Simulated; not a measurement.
# Electron bands of HgS, by element

HgS (space group P3₂21, No. 154), a = 4.145 Å and c = 9.496 Å. Computed with PBE and spin–orbit coupling (a plane-wave cutoff of 420 eV and 6 × 6 × 4 k-points). The size of the dots shows how much of each state lies on each element, as shares of the weight projected on atoms.

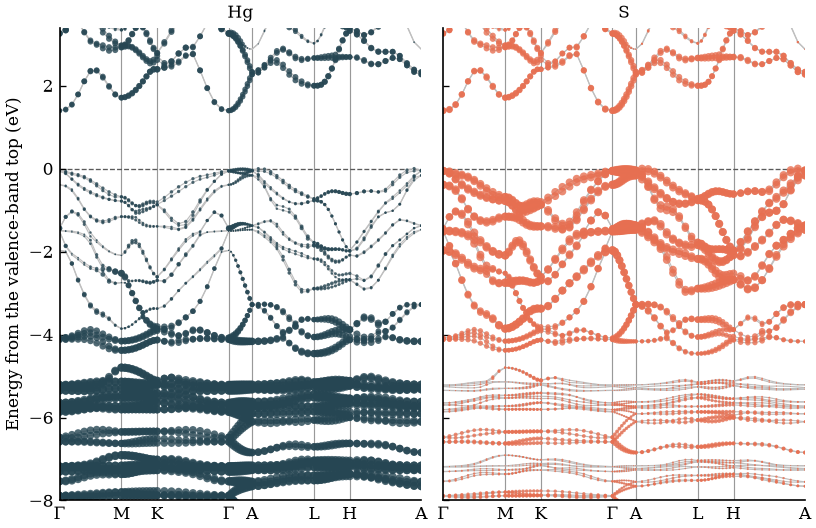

At the valence-band top, between A and H (about 10 % of the way from A), 86 % of the weight lies on S and 14 % on Hg. At the conduction-band bottom, at Γ, 62 % of the weight lies on S and 38 % on Hg. Along this path the valence-band top lies between A and H (about 10 % of the way from A) and the conduction-band bottom at Γ. That makes an indirect gap of 1.39 eV. Vertical transitions start at 1.44 eV, between Γ and A (about 10 % of the way from Γ). Another maximum, between A and L (about 10 % of the way from A), lies only 2 meV lower. Gaps from PBE tend to fall short of measured ones, often by a third or more.

Cost of the run (SCF, bands and DOS, PBE, spin-orbit, HgS, 6 atoms, k-mesh 6×6×4, cutoff 420 eV, dense mesh 12×12×6): 7.4 min of wall time on 2 threads of Arm Neoverse V2, shared host.
